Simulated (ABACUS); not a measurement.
## Band-structure run of O (part 1 of 2)

- system: O (C2/m, 2 atoms in the cell)
- method: Kohn-Sham DFT of a periodic cell, r2SCAN, SG15 ONCV 1.2 PBE, no spin polarisation (ABACUS 3.10.1)

The structure derives from a Materials Project entry.

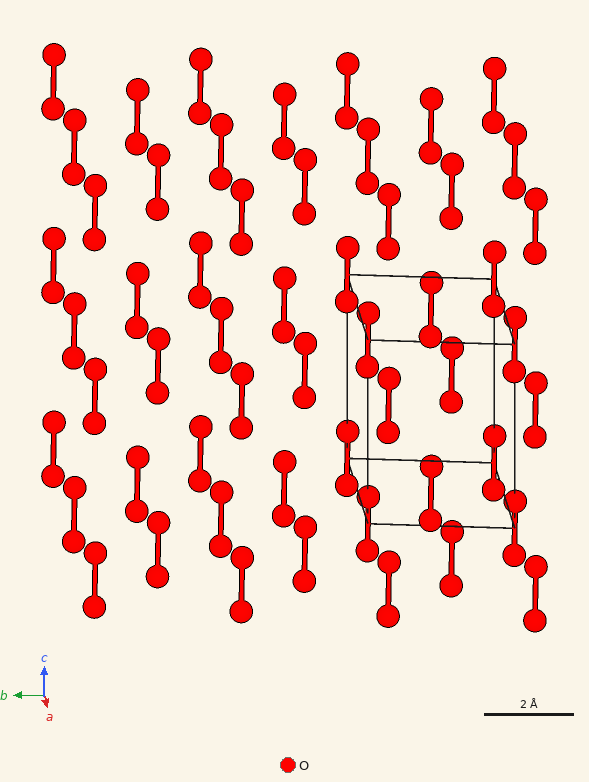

Fig. 1: The input geometry (ball-and-stick view of the cell 2 times as large as that of the calculation, set on its symmetry axes, repeated 2 × 3 × 2, seen at an oblique angle). Near neighbours in the crystal (not all of them lie inside the picture): O has 1 O at 1.22 Å.

## The input
```python
"""ABACUS run from a structure file: ASE reads it, the script writes STRU, KPT and INPUT."""
import re
import subprocess
from ase.io import read
from ase.units import Bohr

atoms = read("POSCAR")
atoms = atoms[(-atoms.numbers).argsort(kind="stable")]  # ABACUS lists atoms element by element
pseudo = {'O': 'O_ONCV_PBE-1.2.upf'}
orbital = {'O': 'O_confined-atom_6au_2s2p1d.orb'}
magmoms = None
kmesh = [7, 7, 5]
params = {
    'suffix': 'O',
    'calculation': 'scf',
    'basis_type': 'lcao',
    'pseudo_dir': './',
    'orbital_dir': './',
    'symmetry': 1,
    'dft_functional': 'MGGA_X_R2SCAN+MGGA_C_R2SCAN',
    'ecutwfc': 100,
    'pseudo_rcut': 10,
    'nspin': 1,
    'nbands': 16,
    'ks_solver': 'genelpa',
    'smearing_method': 'fd',
    'smearing_sigma': 0.00367493,
    'scf_thr': 1e-07,
    'scf_nmax': 100,
    'mixing_type': 'broyden',
    'mixing_beta': 0.7,
    'cal_force': 1,
    'cal_stress': 1,
    'mixing_tau': 1,
    'out_mul': 1,
    'out_chg': 1,
}

symbols = atoms.get_chemical_symbols()
elements = list(dict.fromkeys(symbols))
lines = ["ATOMIC_SPECIES"] + [f"{e} {atoms.get_masses()[symbols.index(e)]:.4f} {pseudo[e]}" for e in elements]
if orbital:
    lines += ["", "NUMERICAL_ORBITAL"] + [orbital[e] for e in elements]
lines += ["", "LATTICE_CONSTANT", f"{1 / Bohr:.10f}", "", "LATTICE_VECTORS"]
lines += [" ".join(f"{x:.10f}" for x in v) for v in atoms.cell]
lines += ["", "ATOMIC_POSITIONS", "Direct"]
for e in elements:
    lines += ["", e, "0.0", str(symbols.count(e))]
    for i, p in enumerate(atoms.get_scaled_positions(wrap=False)):
        if symbols[i] == e:
            mag = "" if magmoms is None else " mag " + " ".join(str(x) for x in (magmoms[i] if isinstance(magmoms[i], list) else [magmoms[i]]))
            lines.append(" ".join(f"{x:.10f}" for x in p) + " 1 1 1" + mag)
open("STRU", "w").write("\n".join(lines) + "\n")
open("KPT", "w").write("K_POINTS\n0\nGamma\n%d %d %d 0 0 0\n" % tuple(kmesh))
open("INPUT", "w").write("INPUT_PARAMETERS\n" + "".join(f"{k:<20s}{v}\n" for k, v in params.items()))

done = subprocess.run(['mpirun', '-np', '4', 'abacus'])
if done.returncode:
    raise SystemExit(done.returncode)
log = open("OUT.O/running_scf.log").read()
print("final energy (eV):", re.findall(r"FINAL_ETOT_IS (\S+)", log))
```

## File POSCAR
```
O
1.0
    2.8514028533     -1.6624159400      0.0000000000
    2.8514028533      1.6624159400      0.0000000000
   -2.3944914034      0.0000000000      3.6470501824
O
2
Direct
    0.9745461700      0.9745461700      0.8444259800
    0.0254538300      0.0254538300      0.1555740200
```

## File INPUT
```
INPUT_PARAMETERS
suffix              O
calculation         scf
basis_type          lcao
pseudo_dir          ./
orbital_dir         ./
symmetry            1
dft_functional      MGGA_X_R2SCAN+MGGA_C_R2SCAN
ecutwfc             100
pseudo_rcut         10
nspin               1
nbands              16
ks_solver           genelpa
smearing_method     fd
smearing_sigma      0.00367493
scf_thr             1e-07
scf_nmax            100
mixing_type         broyden
mixing_beta         0.7
cal_force           1
cal_stress          1
mixing_tau          1
out_mul             1
out_chg             1
```

## File STRU
```
ATOMIC_SPECIES
O 15.9990 O_ONCV_PBE-1.2.upf

NUMERICAL_ORBITAL
O_confined-atom_6au_2s2p1d.orb

LATTICE_CONSTANT
1.8897261258

LATTICE_VECTORS
2.8514028533 -1.6624159400 0.0000000000
2.8514028533 1.6624159400 0.0000000000
-2.3944914034 0.0000000000 3.6470501824

ATOMIC_POSITIONS
Direct

O
0.0
2
0.9745461700 0.9745461700 0.8444259800 1 1 1
0.0254538300 0.0254538300 0.1555740200 1 1 1
```

## File KPT
```
K_POINTS
0
Gamma
7 7 5 0 0 0
```

Run on 4 threads of Intel Xeon @ 2.50GHz (Skylake/Cascade Lake), 16 GiB of memory available, shared host.

Run as:
```bash
OMP_NUM_THREADS=1 python run_abacus.py > log
```

## The program's output
```
ABACUS v3.10.1

               Atomic-orbital Based Ab-initio Computation at UStc

 ------------------------------------------------------------------------------------

 READING GENERAL INFORMATION
                           global_out_dir = OUT.O/
                           global_in_card = INPUT
                               pseudo_dir = ./
                              orbital_dir = ./
                                    DSIZE = 4
                                    GSIZE = 1

 READING UNITCELL INFORMATION
                                    ntype = 1
                  lattice constant (Bohr) = 1.88973
              lattice constant (Angstrom) = 1

 READING ATOM TYPE 1
                               atom label = O
                      L=0, number of zeta = 2
                      L=1, number of zeta = 2
                      L=2, number of zeta = 1
             number of atom for this type = 2

                        TOTAL ATOM NUMBER = 2
DIRECT COORDINATES
    atom                   x                   y                   z     mag                  vx                  vy                  vz
taud_O1            0.9745461700        0.9745461700        0.8444259800  0.0000        0.0000000000        0.0000000000        0.0000000000
taud_O2            0.0254538300        0.0254538300        0.1555740200  0.0000        0.0000000000        0.0000000000        0.0000000000

                          Volume (Bohr^3) = 233.328
                             Volume (A^3) = 34.5756

 Lattice vectors: (Cartesian coordinate: in unit of a_0)
              +2.8514            -1.66242                  +0
              +2.8514            +1.66242                  +0
             -2.39449                  +0            +3.64705
 Reciprocal vectors: (Cartesian coordinate: in unit of 2 pi/a_0)
            +0.175352           -0.300767           +0.115129
            +0.175352           +0.300767           +0.115129
                   -0                  -0           +0.274194
 The esolver type has been set to : ksdft_lcao

                PAO radial cut off (Bohr) = 10

 Read in pseudopotential file is O_ONCV_PBE-1.2.upf
                     pseudopotential type = NC
          exchange-correlation functional = PBE
                 nonlocal core correction = 0
                        valence electrons = 6
                                     lmax = 1
                           number of zeta = 0
                     number of projectors = 4
                           L of projector = 0
                           L of projector = 0
                           L of projector = 1
                           L of projector = 1
 XC functional updated to : MGGA_X_R2SCAN+MGGA_C_R2SCAN
          exchange-correlation functional = MGGA_X_R2SCAN+MGGA_C_R2SCAN
     initial pseudo atomic orbital number = 0

 SETUP THE ELECTRONS NUMBER
             electron number of element O = 6
       total electron number of element O = 12
            AUTOSET number of electrons:  = 12
                           occupied bands = 6
                                   NLOCAL = 26
                                   NBANDS = 16
                                   NBANDS = 16
                                   NLOCAL = 26

 SETUP THE PLANE WAVE BASIS
 energy cutoff for charge/potential (unit:Ry) = 400
            fft grid for charge/potential = [ 40, 40, 54 ]
                        fft grid division = [ 5, 5, 2 ]
        big fft grid for charge/potential = [ 8, 8, 27 ]
                                     nbxx = 448
                                     nrxx = 22400

 SETUP PLANE WAVES FOR CHARGE/POTENTIAL
                    number of plane waves = 31523
                         number of sticks = 1069

 PARALLEL PW FOR CHARGE/POTENTIAL
     PROC   COLUMNS(POT)             PW
        1            267           7880
        2            267           7880
        3            267           7880
        4            268           7883
 --------------- sum -------------------
        4           1069          31523
                            number of |g| = 5539
                                  max |g| = 36.1816
                                  min |g| = 0.134464

----------- Double Check Mixing Parameters Begin ------------
mixing_type: broyden
mixing_beta: 0.7
mixing_gg0: 1
mixing_gg0_min: 0.1
mixing_ndim: 8
----------- Double Check Mixing Parameters End ------------

 LATTICE VECTORS: (CARTESIAN COORDINATE: IN UNIT OF A0)
              +2.8514            -1.66242                  +0
              +2.8514            +1.66242                  +0
             -2.39449                  +0            +3.64705
                       right hand lattice = 1
                                   NORM_A = 3.30062
                                   NORM_B = 3.30062
                                   NORM_C = 4.36286
                           ALPHA (DEGREE) = 118.303
                           BETA  (DEGREE) = 118.303
                           GAMMA (DEGREE) = 60.4858

 The lattice vectors have been changed (STRU_SIMPLE.cif)

(for optimal symmetric configuration:)
                             BRAVAIS TYPE = 13
                     BRAVAIS LATTICE NAME = 13. Monoclinic A (base-center)
                                    ibrav = 13
                                    IBRAV = 13
                                  BRAVAIS = BASE CENTERED MONOLINIC CELL
                       LATTICE CONSTANT A = 5.70281
                                B/A RATIO = 0.583017
                                C/A RATIO = 1.70463
                                COS(BETA) = -0.926958
Original cell was already a primitive cell.
                        ROTATION MATRICES = 4
              PURE POINT GROUP OPERATIONS = 4
                   SPACE GROUP OPERATIONS = 4
                                       C2 = 1
                                       C3 = 0
                                       C4 = 0
                                       C6 = 0
                                       S1 = 1
                                       S3 = 0
                                       S4 = 0
                                       S6 = 0
                              POINT GROUP = C_2h
                                       C2 = 1
                                       C3 = 0
                                       C4 = 0
                                       C6 = 0
                                       S1 = 1
                                       S3 = 0
                                       S4 = 0
                                       S6 = 0
               POINT GROUP IN SPACE GROUP = C_2h

 SETUP K-POINTS
                                    nspin = 1
                   Input type of k points = Monkhorst-Pack(Gamma)
                                   nkstot = 245
                       right hand lattice = 1
(for reciprocal lattice: )
                             BRAVAIS TYPE = 13
                     BRAVAIS LATTICE NAME = 13. Monoclinic A (base-center)
                                    ibrav = 13
                       right hand lattice = 1
(for k-lattice: )
                             BRAVAIS TYPE = 13
                     BRAVAIS LATTICE NAME = 13. Monoclinic A (base-center)
                                    ibrav = 13
                       right hand lattice = 1
                        ROTATION MATRICES = 4
                               nkstot_ibz = 72
K-POINTS REDUCTION ACCORDING TO SYMMETRY
     IBZ    DIRECT_X    DIRECT_Y    DIRECT_Z  WEIGHT  ibz2bz
       1  0.00000000  0.00000000  0.00000000  0.0041       0
       2  0.14285714  0.00000000  0.00000000  0.0163       1
       3  0.28571429  0.00000000  0.00000000  0.0163       2
       4  0.42857143  0.00000000  0.00000000  0.0163       3
       5  0.14285714  0.14285714  0.00000000  0.0082       8
       6  0.28571429  0.14285714  0.00000000  0.0163       9
       7  0.42857143  0.14285714  0.00000000  0.0163      10
       8 -0.14285714  0.42857143  0.00000000  0.0163      11
       9 -0.14285714  0.28571429  0.00000000  0.0163      12
      10 -0.14285714  0.14285714  0.00000000  0.0082      13
      11  0.28571429  0.28571429  0.00000000  0.0082      16
      12  0.42857143  0.28571429  0.00000000  0.0163      17
      13 -0.28571429  0.42857143  0.00000000  0.0163      18
      14 -0.28571429  0.28571429  0.00000000  0.0082      19
      15  0.42857143  0.42857143  0.00000000  0.0082      24
      16 -0.42857143  0.42857143  0.00000000  0.0082      25
      17  0.00000000  0.00000000  0.20000000  0.0082      49
      18  0.14285714  0.00000000  0.20000000  0.0163      50
      19  0.28571429  0.00000000  0.20000000  0.0163      51
      20  0.42857143  0.00000000  0.20000000  0.0163      52
      21  0.42857143  0.00000000 -0.20000000  0.0163      53
      22  0.28571429  0.00000000 -0.20000000  0.0163      54
      23 -0.14285714  0.00000000  0.20000000  0.0163      55
      24  0.14285714  0.14285714  0.20000000  0.0082      57
      25  0.28571429  0.14285714  0.20000000  0.0163      58
      26  0.42857143  0.14285714  0.20000000  0.0163      59
      27 -0.14285714  0.42857143 -0.20000000  0.0163      60
      28 -0.28571429  0.14285714  0.20000000  0.0163      61
      29 -0.14285714  0.14285714  0.20000000  0.0163      62
      30  0.28571429  0.28571429  0.20000000  0.0082      65
[... 42 further k points ...]

                               nkstot now = 72
[... K-POINTS DIRECT COORDINATES: 72 rows ...]

           k-point number in this process = 72
       minimum distributed K point number = 72
[... stars of the k points ...]

[... K-POINTS CARTESIAN COORDINATES: 72 rows ...]

[... K-POINTS DIRECT COORDINATES: 72 rows ...]

 SETUP PLANE WAVES FOR WAVE FUNCTIONS
     energy cutoff for wavefunc (unit:Ry) = 100
              fft grid for wave functions = [ 40, 40, 54 ]
                    number of plane waves = 5131
                         number of sticks = 313

 PARALLEL PW FOR WAVE FUNCTIONS
     PROC   COLUMNS(POT)             PW
        1             78           1282
        2             78           1282
        3             79           1286
        4             78           1281
 --------------- sum -------------------
        4            313           5131

 SET NONLOCAL PSEUDOPOTENTIAL PROJECTORS
 max number of nonlocal projetors among all species is 4

 -------------------------------------------
 SELF-CONSISTENT
 -------------------------------------------

 SETUP SEARCHING RADIUS FOR PROGRAM TO SEARCH ADJACENT ATOMS
                  longest orb rcut (Bohr) = 6
   longest nonlocal projector rcut (Bohr) = 1.5
                     search radius (Bohr) = 15
              searching radius is (Bohr)) = 15
         searching radius unit is (Bohr)) = 1.89
                         PeriodicBoundary = 1
                        Radius(unit:lat0) = 7.94
                                   glayer = [ 4, 4, 4 ]
                             glayer_minus = [ 3, 3, 3 ]

Find the coordinate range of the input atom(unit:lat0).
                                  min_tau = [ -24.5, -9.97, -10.4 ]
                                  max_tau = [ 27.8, 9.97, 14 ]
                                BoxNumber = [ 7, 7, 7 ]

 SETUP EXTENDED REAL SPACE GRID FOR GRID INTEGRATION
                          real space grid = [ 40, 40, 54 ]
                 big cell numbers in grid = [ 8, 8, 27 ]
             meshcell numbers in big cell = [ 5, 5, 2 ]
                        extended fft grid = [ 10, 10, 24 ]
                dimension of extened grid = [ 29, 29, 76 ]
                            UnitCellTotal = 75
              Atom number in sub-FFT-grid = 2
    Local orbitals number in sub-FFT-grid = 26
                                ParaV.nnr = 6679
                                 init_chg = atomic

 LCAO ALGORITHM --------------- ION=   1  ELEC=   1--------------------------------

 Density error is 0.063454150371
----------------------------------------------------------
     Energy           Rydberg                 eV
----------------------------------------------------------
 E_KohnSham     -63.4361163431       -863.0926412565
 E_Harris       -63.4910755543       -863.8403996872
 E_Fermi        -0.0773439573        -1.0523185255
----------------------------------------------------------

 LCAO ALGORITHM --------------- ION=   1  ELEC=   2--------------------------------

 Density error is 0.0215512109565
----------------------------------------------------------
     Energy           Rydberg                 eV
----------------------------------------------------------
 E_KohnSham     -63.4434038923       -863.1917934503
 E_Harris       -62.9996939560       -857.1548100574
 E_Fermi        -0.0790200040        -1.0751223109
```
